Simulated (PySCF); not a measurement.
# C6H5N (triplet): fields and orbitals, part 3 of 3

For C6H5N (triplet), the scripts below see where an electron leaves and enters, treat its π system by CASSCF and NEVPT2 and analyse its density (charges, bond critical points, surface potential).

PySCF 2.14.0; Gaussian basis, gas phase.

**5. Density, bond paths and surface potential (PBE0/def2-svp)**

input.py reads:

```python
import numpy as np
from pyscf import gto, scf, dft
from pyscf.scf import atom_ks, atom_hf
from scipy.linalg import block_diag

def solve(mol, dm0=None, hcore=None):
    mf = (dft.UKS if mol.spin else dft.RKS)(mol, xc='pbe0')
    mf.grids.level = 3
    mf = mf.density_fit(auxbasis='def2-universal-jkfit')
    mf.conv_tol, mf.max_cycle = 1e-8, 80
    if hcore is not None:
        mf.get_hcore = lambda *args: hcore
    mf.kernel(dm0)
    if not mf.converged:
        mf = mf.newton().run(mf.mo_coeff, mf.mo_occ, max_cycle=30)
    assert mf.converged, 'SCF not converged'
    return mf

mol = gto.M(atom='''
N     -2.36412     0.00005     0.00000
C     -1.09621     0.00001     0.00000
C     -0.32902     1.22602     0.00000
C      1.03626     1.20477     0.00000
C      1.73925    -0.00002     0.00000
C      1.03618    -1.20484     0.00000
C     -0.32911    -1.22599     0.00000
H     -0.88632     2.14924     0.00000
H      1.57995     2.13897     0.00000
H      2.81783     0.00000     0.00000
H      1.57980    -2.13908     0.00000
H     -0.88647    -2.14917     0.00000
''', basis='def2-svp', charge=0, spin=2, verbose=4)
mf = solve(mol)
mf.analyze()
# spherically averaged free atoms, for the promolecule
atm = atom_ks.get_atm_nrks(mol, xc='pbe0')
pro = block_diag(*[(atm[a[0]][2] * atm[a[0]][3]) @ atm[a[0]][2].T for a in mol._atom])
np.savez('result.npz', e=mf.e_tot, c=mf.mo_coeff, occ=mf.mo_occ, eps=mf.mo_energy, pro=pro, dip=mf.dip_moment(verbose=0), s2=mf.spin_square()[0])
```

The run is started by

```
> OMP_NUM_THREADS=1 python input.py
```

The program printed:

```text
[ENV] PYSCF_TMPDIR <dir>
[ENV] PYSCF_MAX_MEMORY 1375
[INPUT] verbose = 4
[INPUT] num. atoms = 12
[INPUT] num. electrons = 48
[INPUT] charge = 0
[INPUT] spin (= nelec alpha-beta = 2S) = 2
[INPUT] symmetry False subgroup None
[INPUT] Mole.unit = angstrom
[INPUT] Symbol           X                Y                Z      unit          X                Y                Z       unit  Magmom
[INPUT]  1 N     -2.364120000000   0.000050000000   0.000000000000 AA   -4.467539325607   0.000094486306   0.000000000000 Bohr   0.0
[INPUT]  2 C     -1.096210000000   0.000010000000   0.000000000000 AA   -2.071536675009   0.000018897261   0.000000000000 Bohr   0.0
[INPUT]  3 C     -0.329020000000   1.226020000000   0.000000000000 AA   -0.621757689504   2.316842023239   0.000000000000 Bohr   0.0
[INPUT]  4 C      1.036260000000   1.204770000000   0.000000000000 AA    1.958247593842   2.276685343092   0.000000000000 Bohr   0.0
[INPUT]  5 C      1.739250000000  -0.000020000000   0.000000000000 AA    3.286706162150  -0.000037794522   0.000000000000 Bohr   0.0
[INPUT]  6 C      1.036180000000  -1.204840000000   0.000000000000 AA    1.958096415752  -2.276817623921   0.000000000000 Bohr   0.0
[INPUT]  7 C     -0.329110000000  -1.225990000000   0.000000000000 AA   -0.621927764856  -2.316785331456   0.000000000000 Bohr   0.0
[INPUT]  8 H     -0.886320000000   2.149240000000   0.000000000000 AA   -1.674902058725   4.061474975960   0.000000000000 Bohr   0.0
[INPUT]  9 H      1.579950000000   2.138970000000   0.000000000000 AA    2.985672790507   4.042067488661   0.000000000000 Bohr   0.0
[INPUT] 10 H      2.817830000000   0.000000000000   0.000000000000 AA    5.324926965583   0.000000000000   0.000000000000 Bohr   0.0
[INPUT] 11 H      1.579800000000  -2.139080000000   0.000000000000 AA    2.985389331588  -4.042275358535   0.000000000000 Bohr   0.0
[INPUT] 12 H     -0.886470000000  -2.149170000000   0.000000000000 AA   -1.675185517643  -4.061342695131   0.000000000000 Bohr   0.0

nuclear repulsion = 252.731011050443
number of shells = 57
number of NR pGTOs = 203
number of NR cGTOs = 123
basis = def2-svp
ecp = {}

******** <class 'pyscf.df.df_jk.DFUKS'> ********
method = DFUKS
initial guess = minao
damping factor = 0
level_shift factor = 0
DIIS = <class 'pyscf.scf.diis.CDIIS'>
diis_start_cycle = 1
diis_space = 8
diis_damp = 0
SCF conv_tol = 1e-08
SCF conv_tol_grad = None
SCF max_cycles = 80
direct_scf = False
number electrons alpha = 25  beta = 23
XC library pyscf.dft.libxc version 7.0.0
    S. Lehtola, C. Steigemann, M. J.T. Oliveira, and M. A.L. Marques.,  SoftwareX 7, 1–5 (2018)
XC functionals = pbe0
    C. Adamo and V. Barone.,  J. Chem. Phys. 110, 6158 (1999)
    M. Ernzerhof and G. E. Scuseria.,  J. Chem. Phys. 110, 5029 (1999)
radial grids:
    Treutler-Ahlrichs [JCP 102, 346 (1995); DOI:10.1063/1.469408] (M4) radial grids

becke partition: Becke, JCP 88, 2547 (1988); DOI:10.1063/1.454033
pruning grids: <function nwchem_prune at 0xeed9093fb600>
grids dens level: 3
symmetrized grids: False
atomic radii adjust function: <function treutler_atomic_radii_adjust at 0xeed909430540>
small_rho_cutoff = 0
Set gradient conv threshold to 0.0001
tot grids = 147656
******** <class 'pyscf.df.df.DF'> ********
auxbasis = def2-universal-jkfit
init E= -286.835427274916
[... the frontier-level lines of each cycle are left out ...]


cycle= 1 E= -285.723359946979  delta_E= 1.11  |g|= 0.187  |ddm|= 3.21
cycle= 2 E= -285.739326520056  delta_E= -0.016  |g|= 0.174  |ddm|=  0.5
cycle= 3 E= -285.753907621813  delta_E= -0.0146  |g|= 0.0521  |ddm|= 0.225
cycle= 4 E= -285.755550201555  delta_E= -0.00164  |g|= 0.0358  |ddm|= 0.0891
cycle= 5 E= -285.756519031775  delta_E= -0.000969  |g|= 0.00964  |ddm|= 0.0579
cycle= 6 E= -285.756694181488  delta_E= -0.000175  |g|= 0.00597  |ddm|= 0.0251
cycle= 7 E= -285.75674214583  delta_E= -4.8e-05  |g|= 0.00224  |ddm|= 0.0134
cycle= 8 E= -285.756752455418  delta_E= -1.03e-05  |g|= 0.00103  |ddm|= 0.00763
cycle= 9 E= -285.756753797107  delta_E= -1.34e-06  |g|= 0.000725  |ddm|= 0.00275
cycle= 10 E= -285.756754602522  delta_E= -8.05e-07  |g|= 0.000278  |ddm|= 0.00178
cycle= 11 E= -285.756754803169  delta_E= -2.01e-07  |g|= 0.000152  |ddm|= 0.0011
cycle= 12 E= -285.756754837703  delta_E= -3.45e-08  |g|= 6.77e-05  |ddm|= 0.000395
cycle= 13 E= -285.756754844843  delta_E= -7.14e-09  |g|= 3.85e-05  |ddm|= 0.000204
Extra cycle  E= -285.756754844391  delta_E= 4.52e-10  |g|= 5.92e-05  |ddm|= 9.88e-05
converged SCF energy = -285.756754844391  <S^2> = 2.0739676  2S+1 = 3.048913
**** SCF Summaries ****
Total Energy =                        -285.756754844391310
Nuclear Repulsion Energy =             252.731011050442646
One-electron Energy =                 -884.831292489949647
Two-electron Energy =                  346.343526595115748
Two-electron Coulomb Energy =          387.275242861921413
DFT Exchange-Correlation Energy =      -40.931716266805651
**** MO energy ****
                             alpha | beta                alpha | beta
MO #1   energy= -14.4177519577842  | -14.385360150316   occ= 1 | 1
MO #2   energy= -10.2736011250356  | -10.278615767891   occ= 1 | 1
MO #3   energy= -10.2628708968775  | -10.2566770016898  occ= 1 | 1
MO #4   energy= -10.2628644460943  | -10.2566333619949  occ= 1 | 1
MO #5   energy= -10.2610475469806  | -10.2555562504283  occ= 1 | 1
MO #6   energy= -10.2538056016931  | -10.2555095266034  occ= 1 | 1
MO #7   energy= -10.2537967240143  | -10.2551056697788  occ= 1 | 1
MO #8   energy= -0.957937976173738 | -0.920464323957108 occ= 1 | 1
MO #9   energy= -0.877145066388959 | -0.855057947652425 occ= 1 | 1
MO #10  energy= -0.790850881071961 | -0.784267759486722 occ= 1 | 1
MO #11  energy= -0.744161662591986 | -0.71635518808531  occ= 1 | 1
MO #12  energy= -0.643913026827375 | -0.634500239563187 occ= 1 | 1
MO #13  energy= -0.609935127025302 | -0.59979062960296  occ= 1 | 1
MO #14  energy= -0.541789001551542 | -0.533145677691401 occ= 1 | 1
MO #15  energy= -0.50597770682409  | -0.491730959619896 occ= 1 | 1
MO #16  energy= -0.474140395265289 | -0.469525960855392 occ= 1 | 1
MO #17  energy= -0.457990793276365 | -0.455227084688247 occ= 1 | 1
MO #18  energy= -0.433864823666131 | -0.409997780223308 occ= 1 | 1
...
pop of  6 C 3dx2-y2    0.00073 | 0.00060
pop of  7 H 1s        0.42798 | 0.43910
pop of  7 H 2s        0.00549 | 0.00513
pop of  7 H 2px       0.00023 | 0.00021
pop of  7 H 2py       0.00050 | 0.00053
pop of  7 H 2pz       0.00019 | 0.00007
pop of  8 H 1s        0.44080 | 0.43224
pop of  8 H 2s        0.00473 | 0.00472
pop of  8 H 2px       0.00019 | 0.00019
pop of  8 H 2py       0.00053 | 0.00051
pop of  8 H 2pz       0.00007 | 0.00014
pop of  9 H 1s        0.43110 | 0.44233
pop of  9 H 2s        0.00475 | 0.00472
pop of  9 H 2px       0.00066 | 0.00070
pop of  9 H 2py       0.00003 | 0.00003
pop of  9 H 2pz       0.00026 | 0.00004
pop of  10 H 1s        0.44080 | 0.43224
pop of  10 H 2s        0.00473 | 0.00473
pop of  10 H 2px       0.00019 | 0.00019
pop of  10 H 2py       0.00053 | 0.00051
pop of  10 H 2pz       0.00007 | 0.00014
pop of  11 H 1s        0.42798 | 0.43910
pop of  11 H 2s        0.00549 | 0.00513
pop of  11 H 2px       0.00023 | 0.00021
pop of  11 H 2py       0.00050 | 0.00053
pop of  11 H 2pz       0.00019 | 0.00007
In total            25.00000 | 23.00000
 ** Mulliken atomic charges   ( Nelec_alpha | Nelec_beta ) **
charge of  0N =     -0.17138  (     4.33025      2.84113 )
charge of  1C =      0.08654  (     2.83855      3.07490 )
charge of  2C =     -0.10341  (     3.23449      2.86892 )
charge of  3C =     -0.10223  (     2.97347      3.12877 )
charge of  4C =     -0.09208  (     3.21705      2.87503 )
charge of  5C =     -0.10223  (     2.97346      3.12877 )
charge of  6C =     -0.10342  (     3.23446      2.86895 )
charge of  7H =      0.12055  (     0.43440      0.44504 )
charge of  8H =      0.11586  (     0.44633      0.43781 )
charge of  9H =      0.11538  (     0.43680      0.44782 )
charge of  10H =      0.11586  (     0.44633      0.43781 )
charge of  11H =      0.12055  (     0.43440      0.44504 )
Dipole moment(X, Y, Z, Debye):  2.95649, -0.00004,  0.00000
Spherically averaged atomic KS for {'N', 'H', 'C'}

******** <class 'pyscf.scf.atom_ks.AtomSphAverageRKS'> ********
method = AtomSphAverageRKS
initial guess = vsap
damping factor = 0
level_shift factor = 0
diis_start_cycle = 1
diis_space = 12
SCF conv_tol = 1e-09
SCF conv_tol_grad = None
SCF max_cycles = 50
direct_scf = True
direct_scf_tol = 1e-13
XC library pyscf.dft.libxc version 7.0.0
    S. Lehtola, C. Steigemann, M. J.T. Oliveira, and M. A.L. Marques.,  SoftwareX 7, 1–5 (2018)
XC functionals = pbe0
    C. Adamo and V. Barone.,  J. Chem. Phys. 110, 6158 (1999)
    M. Ernzerhof and G. E. Scuseria.,  J. Chem. Phys. 110, 5029 (1999)
radial grids:
    Treutler-Ahlrichs [JCP 102, 346 (1995); DOI:10.1063/1.469408] (M4) radial grids

becke partition: Becke, JCP 88, 2547 (1988); DOI:10.1063/1.454033
pruning grids: <function nwchem_prune at 0xeed9093fb600>
grids dens level: 3
symmetrized grids: False
atomic radii adjust function: <function treutler_atomic_radii_adjust at 0xeed909430540>
User specified grid scheme (100, 434)
small_rho_cutoff = 0
Set gradient conv threshold to 3.16228e-05
tot grids = 24536
init E= 198.487338110511
cycle= 1 E= 198.481902137635  delta_E= -0.00544  |g|=    0  |ddm|= 0.313
cycle= 2 E= 198.480298585298  delta_E= -0.0016  |g|=    0  |ddm|= 0.149
cycle= 3 E= 198.479223482941  delta_E= -0.00108  |g|=    0  |ddm|= 0.0771
cycle= 4 E= 198.479172701874  delta_E= -5.08e-05  |g|=    0  |ddm|= 0.0272
cycle= 5 E= 198.479138928062  delta_E= -3.38e-05  |g|=    0  |ddm|= 0.0136
cycle= 6 E= 198.479137338303  delta_E= -1.59e-06  |g|=    0  |ddm|= 0.00482
cycle= 7 E= 198.479136283589  delta_E= -1.05e-06  |g|=    0  |ddm|= 0.00241
cycle= 8 E= 198.479136233829  delta_E= -4.98e-08  |g|=    0  |ddm|= 0.000853
cycle= 9 E= 198.479136200831  delta_E= -3.3e-08  |g|=    0  |ddm|= 0.000426
cycle= 10 E= 198.479136199274  delta_E= -1.56e-09  |g|=    0  |ddm|= 0.000151
cycle= 11 E= 198.479136198184  delta_E= -1.09e-09  |g|=    0  |ddm|= 5e-05
cycle= 12 E= 198.479136198161  delta_E= -2.34e-11  |g|=    0  |ddm|= 5.93e-06
Extra cycle  E= 198.479136198159  delta_E= -1.93e-12  |g|=    0  |ddm|= 5.36e-06
Atomic HF for atom  N  converged. SCF energy = 198.479136198159

******** <class 'pyscf.scf.atom_ks.AtomSphAverageRKS'> ********
method = AtomSphAverageRKS
initial guess = vsap
damping factor = 0
level_shift factor = 0
diis_start_cycle = 1
diis_space = 12
SCF conv_tol = 1e-09
SCF conv_tol_grad = None
SCF max_cycles = 50
direct_scf = True
direct_scf_tol = 1e-13
XC library pyscf.dft.libxc version 7.0.0
    S. Lehtola, C. Steigemann, M. J.T. Oliveira, and M. A.L. Marques.,  SoftwareX 7, 1–5 (2018)
XC functionals = pbe0
    C. Adamo and V. Barone.,  J. Chem. Phys. 110, 6158 (1999)
    M. Ernzerhof and G. E. Scuseria.,  J. Chem. Phys. 110, 5029 (1999)
radial grids:
    Treutler-Ahlrichs [JCP 102, 346 (1995); DOI:10.1063/1.469408] (M4) radial grids

becke partition: Becke, JCP 88, 2547 (1988); DOI:10.1063/1.454033
pruning grids: <function nwchem_prune at 0xeed9093fb600>
grids dens level: 3
symmetrized grids: False
atomic radii adjust function: <function treutler_atomic_radii_adjust at 0xeed909430540>
User specified grid scheme (100, 434)
small_rho_cutoff = 0
Set gradient conv threshold to 3.16228e-05
tot grids = 24752
init E= 215.119437180049
cycle= 1 E= 215.103804519412  delta_E= -0.0156  |g|=    0  |ddm|= 0.565
cycle= 2 E= 215.100156764655  delta_E= -0.00365  |g|=    0  |ddm|= 0.228
cycle= 3 E= 215.098984523183  delta_E= -0.00117  |g|=    0  |ddm|= 0.119
cycle= 4 E= 215.098781832758  delta_E= -0.000203  |g|=    0  |ddm|= 0.0556
cycle= 5 E= 215.098717235056  delta_E= -6.46e-05  |g|=    0  |ddm|= 0.0278
cycle= 6 E= 215.098706104707  delta_E= -1.11e-05  |g|=    0  |ddm|= 0.013
cycle= 7 E= 215.098702572313  delta_E= -3.53e-06  |g|=    0  |ddm|= 0.00652
cycle= 8 E= 215.098701961218  delta_E= -6.11e-07  |g|=    0  |ddm|= 0.00305
cycle= 9 E= 215.098701767475  delta_E= -1.94e-07  |g|=    0  |ddm|= 0.00153
cycle= 10 E= 215.098701733924  delta_E= -3.36e-08  |g|=    0  |ddm|= 0.000715
cycle= 11 E= 215.09870172329  delta_E= -1.06e-08  |g|=    0  |ddm|= 0.000358
cycle= 12 E= 215.098701721448  delta_E= -1.84e-09  |g|=    0  |ddm|= 0.000168
cycle= 13 E= 215.098701720739  delta_E= -7.09e-10  |g|=    0  |ddm|= 4.96e-05
Extra cycle  E= 215.098701720727  delta_E= -1.12e-11  |g|=    0  |ddm|= 1.31e-05
Atomic HF for atom  C  converged. SCF energy = 215.098701720727

******** <class 'pyscf.scf.atom_ks.AtomSphAverageRKS'> ********
method = AtomSphAverageRKS
initial guess = vsap
damping factor = 0
level_shift factor = 0
diis_start_cycle = 1
diis_space = 12
SCF conv_tol = 1e-09
SCF conv_tol_grad = None
SCF max_cycles = 50
direct_scf = True
direct_scf_tol = 1e-13
XC library pyscf.dft.libxc version 7.0.0
    S. Lehtola, C. Steigemann, M. J.T. Oliveira, and M. A.L. Marques.,  SoftwareX 7, 1–5 (2018)
XC functionals = pbe0
    C. Adamo and V. Barone.,  J. Chem. Phys. 110, 6158 (1999)
    M. Ernzerhof and G. E. Scuseria.,  J. Chem. Phys. 110, 5029 (1999)
radial grids:
    Treutler-Ahlrichs [JCP 102, 346 (1995); DOI:10.1063/1.469408] (M4) radial grids

becke partition: Becke, JCP 88, 2547 (1988); DOI:10.1063/1.454033
pruning grids: <function nwchem_prune at 0xeed9093fb600>
grids dens level: 3
symmetrized grids: False
atomic radii adjust function: <function treutler_atomic_radii_adjust at 0xeed909430540>
User specified grid scheme (100, 434)
small_rho_cutoff = 0
Set gradient conv threshold to 3.16228e-05
tot grids = 26240
init E= 252.304288224243
cycle= 1 E= 252.296898215684  delta_E= -0.00739  |g|=    0  |ddm|= 0.207
cycle= 2 E= 252.296883780526  delta_E= -1.44e-05  |g|=    0  |ddm|= 0.00912
cycle= 3 E= 252.296883725104  delta_E= -5.54e-08  |g|=    0  |ddm|= 0.000565
cycle= 4 E= 252.296883724896  delta_E= -2.08e-10  |g|=    0  |ddm|= 3.46e-05
Extra cycle  E= 252.296883724895  delta_E= -7.67e-13  |g|=    0  |ddm|= 2.12e-06
Atomic HF for atom  H  converged. SCF energy = 252.296883724895
```

Wall time 36 s (1 thread of Arm Neoverse V2, shared host); peak memory 0.52 GiB.

**6. Post-processing**

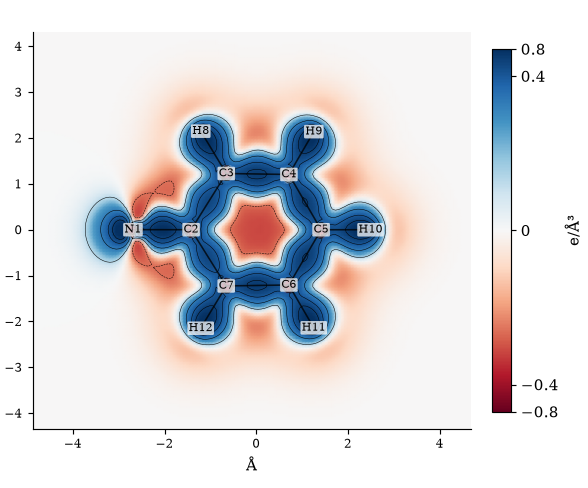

Deformation density (molecule less spherical, spin-averaged free atoms) in the molecular plane; colour scale in e/Å³, logarithmic beyond ±0.1; blue: gain, red: loss.

**At which bond critical points is the gain of density largest, and at which smallest?**

C7–H12 and C3–H8: +0.74 e/Å³ at the bond critical point (bond length 1.08 Å, Mayer order 1.0). C5–H10: +0.73 e/Å³ at the bond critical point (bond length 1.08 Å, Mayer order 1.0). C4–H9 and C6–H11: +0.72 e/Å³ at the bond critical point (bond length 1.08 Å, Mayer order 1.0). N1–C2: +0.71 e/Å³ at the bond critical point (bond length 1.27 Å, Mayer order 1.6). C3–C4 and C6–C7: +0.65 e/Å³ at the bond critical point (bond length 1.36 Å, Mayer order 1.5). C4–C5 and C5–C6: +0.61 e/Å³ at the bond critical point (bond length 1.40 Å, Mayer order 1.3). C2–C7 and C2–C3: +0.53 e/Å³ at the bond critical point (bond length 1.45 Å, Mayer order 1.1). In all, 2.9 electrons are displaced relative to the promolecule.

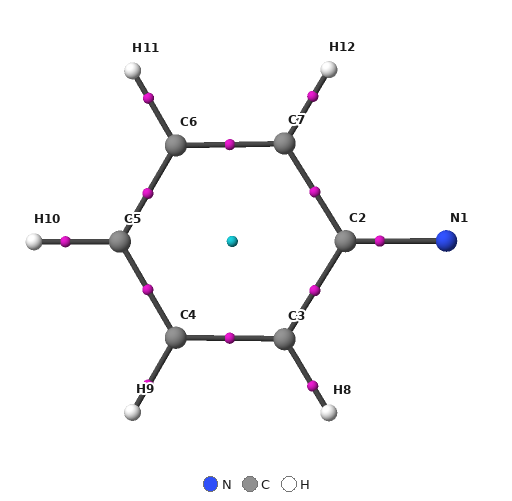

Molecular graph of the electron density (QTAIM): bond paths, bond critical points (magenta), ring points (cyan, if any); weak paths are dashed.

**How many critical points of each kind are there, and does the count close?**

12 nuclei, 12 bond, 1 ring and 0 cage critical points: 12 − 12 + 1 − 0 = 1, as the Poincaré–Hopf relation requires.

**Tabulate density, Laplacian, ellipticity and energy density at the bond critical points (atomic units).**

| bond | length (Å) | ρ (a.u.) | ∇²ρ (a.u.) | ε | H (a.u.) |
| --- | --- | --- | --- | --- | --- |
| N1–C2 | 1.268 | 0.398 | −0.83 | 0.11 | −0.730 |
| C3–C4 (×2) | 1.365 | 0.322 | −0.84 | 0.24 | −0.322 |
| C4–C5 (×2) | 1.395 | 0.307 | −0.78 | 0.18 | −0.292 |
| C7–H12 (×2) | 1.078 | 0.286 | −1.11 | 0.02 | −0.315 |
| C5–H10 | 1.079 | 0.285 | −1.10 | 0.01 | −0.313 |
| C4–H9 (×2) | 1.081 | 0.283 | −1.08 | 0.01 | −0.310 |
| C2–C7 (×2) | 1.446 | 0.277 | −0.66 | 0.13 | −0.243 |

**What kind of interaction is N1–C2?**

Shared-shell (covalent): ρ = 0.398, ∇²ρ = −0.83, H = −0.730 a.u.

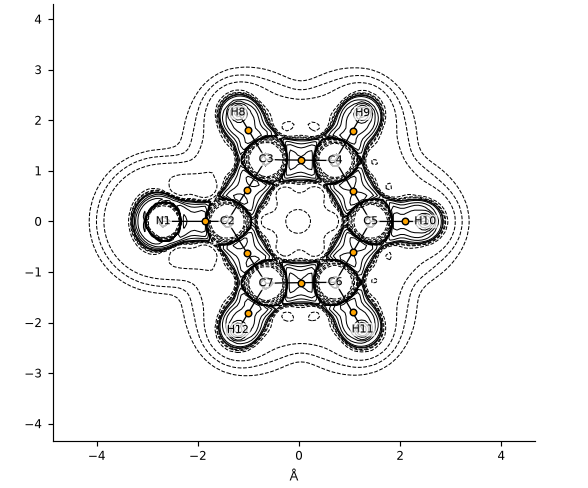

Negative Laplacian of the density (−∇²ρ) in the molecular plane (solid lines positive, dashed lines negative, contours at ±0.02 to ±8 a.u.), with bond paths and bond critical points (dots).

**At which bond critical points in this plane is charge locally concentrated, and at which depleted?**

Concentrated (∇²ρ < 0): N1–C2 (−0.83 a.u.); C3–C4 and C6–C7 (−0.84 a.u.); C4–C5 and C5–C6 (−0.78 a.u.); C7–H12 and C3–H8 (−1.11 a.u.); C5–H10 (−1.10 a.u.); C4–H9 and C6–H11 (−1.08 a.u.); C2–C7 and C2–C3 (−0.66 a.u.). At none is it depleted.

**Where along N1–C2 does the critical point lie?**

0.84 Å from N1 and 0.43 Å from C2.

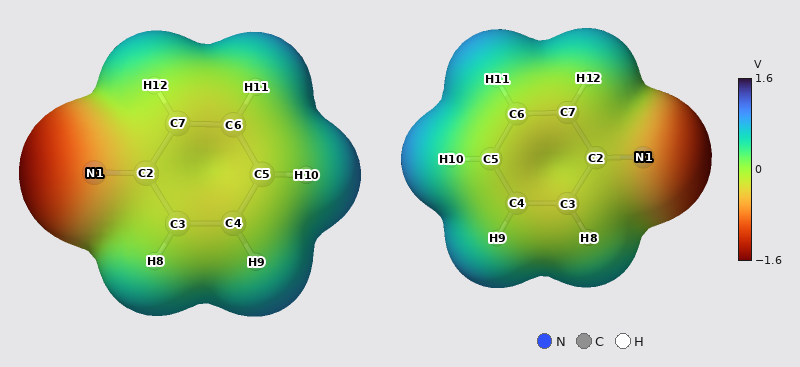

Electrostatic potential on the surface of electron density 0.001 a.u. (back view left, front view right).

**Where are the extremes of the potential on the surface?**

Highest: 0.91 V, 1.3 Å from H10. Further maxima include 0.87 V, 1.3 Å from H11, and at symmetry-equivalent points; 0.72 V, 1.3 Å from H8, and at symmetry-equivalent points. Lowest: −1.55 V, 1.8 Å from N1. Further minima include −0.28 V, off the C3–C4 bond (2.1 to 2.2 Å from its atoms), and at symmetry-equivalent points.

**What volume does the surface enclose, and what is the dipole moment?**

About 123 Å³; the dipole moment is 3.0 D.

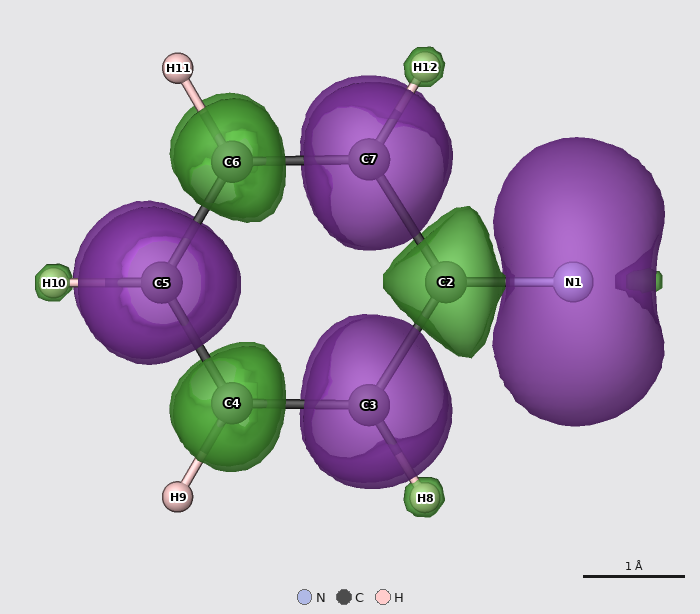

Spin density ρα − ρβ at ±0.02 e/Å³ (purple: excess α, green: excess β).

**Where is the unpaired spin?**

Hirshfeld spin populations: N1 +1.28, C3 and C7 +0.25 and C5 +0.23. Spin polarisation leaves negative spin on C4 and C6 (−0.05). ⟨S²⟩ = 2.07, against 2.00 for a pure state. The picture also shows local β spin from spin polarisation near C2; in the Hirshfeld sums, whose atoms overlap, α spin outweighs it there.

**7. Summary of results**

The summary covers parts 1 to 3.

| quantity | value |
| --- | --- |
| singlet less triplet, CASSCF and NEVPT2 (def2-svp) | +0.72 and +0.78 eV |
| weight of the leading determinant | 0.83 |
| dipole moment (PBE0/def2-svp) | 2.96 D |
| HOMO, LUMO (PBE0/def2-svp) | -6.38, -2.87 eV |

At PBE0/def2-svp: The highest Hirshfeld charge is on H10 (+0.06 e), the lowest on N1 (−0.13 e). All values hold at the given geometry, in the gas phase.
